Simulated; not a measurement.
This input was run:

```
crystal:
  lattice:
    - [2.0214896913, 1.1671076175, 12.2097786963]
    - [-2.0214896913, 1.1671076175, 12.2097786963]
    - [0.0, -2.3342152349, 12.2097786963]
  atoms:
    - { symbol: Te, position: [0.4465826827, 0.4465826827, 0.4465826827] }
    - { symbol: Te, position: [0.5534173173, 0.5534173173, 0.5534173173] }
    - { symbol: Te, position: [0.2955979524, 0.2955979524, 0.2955979524] }
    - { symbol: Te, position: [0.7044020476, 0.7044020476, 0.7044020476] }
    - { symbol: Pt, position: [0.0, 0.0, 0.0] }
    - { symbol: Pt, position: [0.1465944937, 0.1465944937, 0.1465944937] }
    - { symbol: Pt, position: [0.8534055063, 0.8534055063, 0.8534055063] }
basis:
  ecutwfc: 420
kpoints:
  mp_grid: { grid: [12, 12, 12] }
  band_path:
    path:
      - [[0.0, 0.0, 0.0], [0.5, 0.5, 0.5], [0.82724196, 0.17275804, 0.5]]
      - [[0.5, -0.17275804, 0.17275804], [0.5, 0.0, 0.0], [0.0, 0.0, 0.0], [0.33637902, -0.33637902, 0.0]]
      - [[0.66362098, 0.0, 0.33637902], [0.5, 0.0, 0.5], [0.0, 0.0, 0.0]]
    npoints: 14
hamiltonian:
  xc: pbe
scf:
  occupations: { method: gaussian, width: 0.1 }
  n_extra_bands: 17
output:
  forces: true
  stress: true
  eigenvalues: true
  populations: true
  dos: { projected: true, de: 0.02, nscf_kmesh: { grid: [15, 15, 15] } }
  bader: true
  write_density: true
  write_potential: true
  elf: true
  volumetric_format: npy
```

Command:
```bash
dft run input.yaml --threads 1 --pin off --max-ram 2560MiB --backend cpu --events-out ev --progress --plain --runs-dir out
```

Predict the main features of the band structure and density of states. The path is Γ–T–H2|H0–L–Γ–S0|S2–F–Γ.

A metal: 4 bands cross the Fermi level along this path. At Γ the nearest levels lie 0.51 eV below and 0.74 eV above the Fermi level. The density of states at the Fermi level is about 2.4 per eV and cell (mean within 0.25 eV), or 0.34 per atom. By projected weight, the states within 0.3 eV of the Fermi level are Te (70 %) and Pt (30 %).

Spin-orbit coupling is left out, which matters for Pt.

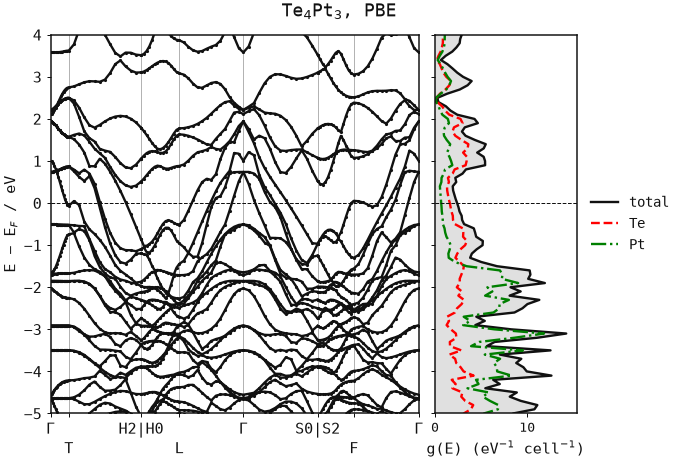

Band structure and density of states. Energies are counted from the Fermi level. The partial curves are projected on Löwdin-orthogonalised atomic shells.

Time and hardware: the PBE single point behind this (7 atoms in its input) took 7.3 min (wall time) on one thread of Intel Xeon Platinum 8259CL (Skylake/Cascade Lake), with a peak memory of 2 GiB. The host was shared with other jobs. The program was a development build.
